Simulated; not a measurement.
# CH₂N (doublet): a spread of methods, bases and active spaces at distance H1–H2 along a hydrogen transfer = 0.965 Å

Aim: run CH₂N (doublet) at one geometry under a spread of methods, basis sets, frozen cores, active spaces and options, and see what each costs and gives.

Method: the settings change from run to run; program: unnamed code, Gaussian basis.

## 1. The geometry

The geometry derives from fragments relaxed apart (PBE0/def2-TZVP) and kept rigid, so it is no stationary point. A hydrogen atom is moved between rigid fragments.

4 atoms, charge 0, spin multiplicity 2.

Atoms are counted from 1 here; the program's logs count them from 0.

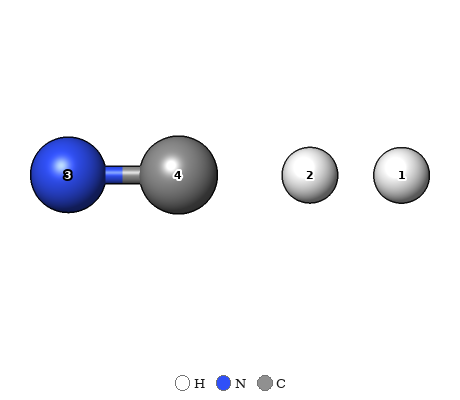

The structure; hydrogen white, nitrogen blue, carbon grey; atoms are numbered from 1 in the order of the file.

## 2. HF/cc-pVDZ

Input file in.yaml:

```yaml
crystal:
  periodic: [false, false, false]
  atoms:
    - {symbol: H, position_ang: [0.000000, 0.000000, -1.705771]}
    - {symbol: H, position_ang: [0.000000, 0.000000, -0.740771]}
    - {symbol: N, position_ang: [0.000000, 0.000000, 1.803313]}
    - {symbol: C, position_ang: [0.000000, 0.000000, 0.643229]}
basis:
  gaussian: {orbitals: cc-pVDZ}
magnetization: {spin_polarized: false, initial_magnetization: 1}
hamiltonian: {xc: hf}
output: {orbitals: {seedname: orbitals}}
```

Command:

```bash
> dft run in.yaml --threads 1 --pin off --events-out ev --progress --plain --max-ram 2393MiB
```

The log of the run:

```text
Functional definition: HF
  name "HF"
  cite "Fock, Z. Phys. 61, 126 (1930) doi:10.1007/BF01340294"
  parent pbe
  exchange = exact_x
  correlation = 0
357 factors; integrals over basis functions are off by at most 1.2e-3 eV
mean field evaluation 1: about -2537.1099 eV, gradient 2.5e1 eV
mean field evaluation 2: about -2537.1129 eV, gradient 2.5e1 eV
mean field evaluation 4: about -2539.0446 eV, gradient 4.3e0 eV
mean field evaluation 8: about -2539.2593 eV, gradient 2.0e-1 eV
mean field evaluation 16: about -2536.9688 eV, gradient 3.4e0 eV
mean field -2539.26068899 eV, -93.3161091478 hartree, gradient 2.7e-5 eV, S^2 0.750000; 0 other end points of the search recorded, 0 dependent functions left out
reference -2539.26068899 eV, -93.3161091478 hartree; 8, 7 occupied and 30, 31 virtual orbitals, 357 factors
Total energy: -2539.26068899 eV, -93.3161091478 hartree
```

It took 0.18 s on 1 thread of Intel Xeon 6975P-C, shared host.

## 3. CCSD(T) on ROHF/def2-SVPD

Changes to in.yaml since step 2:

```diff
@@ -8,5 +8,4 @@
 basis:
-  gaussian: {orbitals: cc-pVDZ}
+  gaussian: {orbitals: def2-SVPD, point_charges: [{charge: -1.00, position_ang: [3.913, -0.789, -0.367]}]}
 magnetization: {spin_polarized: false, initial_magnetization: 1}
-hamiltonian: {xc: hf}
-output: {orbitals: {seedname: orbitals}}
+correlation: {method: ccsd_t, electrons: all}
```

Launched as before.

The log of the run (excerpt; [...] marks lines left out):

```text
Functional definition: HF
  name "HF"
  cite "Fock, Z. Phys. 61, 126 (1930) doi:10.1007/BF01340294"
  parent pbe
[...]
560 factors; integrals over basis functions are off by at most 7.8e-4 eV
[...]
mean field -2537.27310252 eV, -93.2430666920 hartree, gradient 5.1e-6 eV, S^2 0.750000; 5 other end points of the search recorded, 0 dependent functions left out
determinant -2537.27310252 eV, -93.2430666920 hartree, with singles and doubles -2546.43154504 eV, -93.5796332469 hartree
determinant -2534.79964690 eV, -93.1521688745 hartree, with singles and doubles -2542.98804115 eV, -93.4530868129 hartree
reference -2537.27310252 eV, -93.2430666920 hartree; 8, 7 occupied and 48, 49 virtual orbitals, 560 factors
second order -8.71173825 eV of doubles, -0.10941947 eV of singles
cycle   1  -9.12506505 eV  change   -2.5e-1 eV  update   2.0e-2
[...]
cycle   9  -9.14399273 eV  change   -7.0e-6 eV  update   1.8e-5
perturbative correction -0.43158993 eV, -0.0158606374 hartree
Total energy: -2546.84868518 eV, -93.5949628643 hartree
```

Wall time 4 s (1 thread of Intel Xeon 6975P-C, shared host).

From the report: correlation -9.5756 eV; T1 0.029; largest double amplitude 0.05.

## 4. BCCD(T) on ROHF/cc-pVDZ

Changes to in.yaml since step 3:

```diff
@@ -8,4 +8,6 @@
 basis:
-  gaussian: {orbitals: def2-SVPD, point_charges: [{charge: -1.00, position_ang: [3.913, -0.789, -0.367]}]}
+  gaussian: {orbitals: cc-pVDZ}
 magnetization: {spin_polarized: false, initial_magnetization: 1}
-correlation: {method: ccsd_t, electrons: all}
+correlation: {method: bccd_t, electrons: all}
+scf: {lower_state_search: light}
+output: {forces: true}
```

Same command.

The log of the run (excerpt; [...] marks lines left out):

```text
Functional definition: HF
  name "HF"
  cite "Fock, Z. Phys. 61, 126 (1930) doi:10.1007/BF01340294"
  parent pbe
[...]
357 factors; integrals over basis functions are off by at most 1.2e-3 eV
[...]
mean field -2539.26068899 eV, -93.3161091478 hartree, gradient 4.9e-6 eV, S^2 0.750000; 5 other end points of the search recorded, 0 dependent functions left out
[...]
determinant -2539.26068899 eV, -93.3161091478 hartree, with singles and doubles -2548.08694190 eV, -93.6404679593 hartree
determinant -2537.01554606 eV, -93.2336016669 hartree, with singles and doubles -2544.82076352 eV, -93.5204381180 hartree
reference -2539.26068899 eV, -93.3161091478 hartree; 8, 7 occupied and 30, 31 virtual orbitals, 357 factors
second order -8.34837727 eV of doubles, -0.11511322 eV of singles
cycle   1  -8.79710458 eV  change    2.9e-2 eV  update   1.4e-2
[...]
cycle  13  -8.79983164 eV  change    3.5e-6 eV  update   9.9e-7
perturbative correction -0.40945126 eV, -0.0150470564 hartree
[...]
Total energy: -2548.46997189 eV, -93.6545440521 hartree
Atom 0 at     0.000000     0.000000    -1.705771 Å, force     0.000000     0.000000    -0.065900 eV/Å
Atom 1 at     0.000000     0.000000    -0.740771 Å, force     0.000000    -0.000000     1.695540 eV/Å
Atom 2 at     0.000000     0.000000     1.803313 Å, force     0.000000    -0.000000     2.647196 eV/Å
Atom 3 at     0.000000     0.000000     0.643229 Å, force    -0.000000     0.000000    -4.276836 eV/Å
Dipole moment:    -0.000000     0.000000    -0.629942 e Å
```

It took 7 s on 1 thread of Intel Xeon 6975P-C, shared host.

From the report: correlation -9.2093 eV; largest double amplitude 0.10.

## 5. CISD/def2-TZVP

Changes to in.yaml since step 4:

```diff
@@ -8,6 +8,5 @@
 basis:
-  gaussian: {orbitals: cc-pVDZ}
+  gaussian: {orbitals: def2-TZVP, fitting: {mean_field: def2-universal-jkfit}}
 magnetization: {spin_polarized: false, initial_magnetization: 1}
-correlation: {method: bccd_t, electrons: all}
+correlation: {active_space: {ras: {orbitals: [7, 1, 66], electrons: 15, max_holes: 2, max_particles: 2}, fixed_orbitals: true}}
 scf: {lower_state_search: light}
-output: {forces: true}
```

Same command.

The log of the run:

```text
Functional definition: HF
  name "HF"
  cite "Fock, Z. Phys. 61, 126 (1930) doi:10.1007/BF01340294"
  parent pbe
  exchange = exact_x
  correlation = 0
188 factors; integrals over basis functions are off by at most 5.0e-1 eV
mean field evaluation 1: about -2537.6081 eV, gradient 2.8e1 eV
mean field evaluation 2: about -2537.6080 eV, gradient 2.9e1 eV
mean field evaluation 4: about -2539.9431 eV, gradient 2.1e0 eV
mean field evaluation 8: about -2540.0081 eV, gradient 6.8e-3 eV
mean field evaluation 16: about -2537.8306 eV, gradient 1.2e0 eV
mean field -2540.00806700 eV, -93.3435747829 hartree, gradient 7.0e-6 eV, S^2 0.750000; 5 other end points of the search recorded, 0 dependent functions left out
reference -2540.00806700 eV, -93.3435747829 hartree; 8, 7 occupied and 66, 67 virtual orbitals, 188 factors
state -2550.16267861 eV, -93.7167498764 hartree
Total energy: -2550.16267861 eV, -93.7167498764 hartree
```

Run time: 21 s. Hardware: 1 thread of Intel Xeon 6975P-C, shared host; peak memory 0.27 GiB.

From the report: 155,976 determinants.

## 6. The runs in one table

| level | correlated | functions | energy (eV) | time |
| --- | --- | --- | --- | --- |
| HF/cc-pVDZ |  | 38 | -2539.2607 | 0.18 s |
| CCSD(T) on ROHF/def2-SVPD (beside a point charge) | all | 56 | -2546.8487 | 4 s |
| BCCD(T) on ROHF/cc-pVDZ | all | 38 | -2548.4700 | 7 s |
| CISD/def2-TZVP | all | 74 | -2550.1627 | 21 s |

## 7. Results

| quantity | value |
| --- | --- |
| runs | 4 |
| quickest | HF/cc-pVDZ, 0.18 s |
| slowest | CISD/def2-TZVP, 21 s |

Total energies in different bases or with other cores can't be set against each other. CISD/def2-TZVP took 117 times as long as HF/cc-pVDZ.
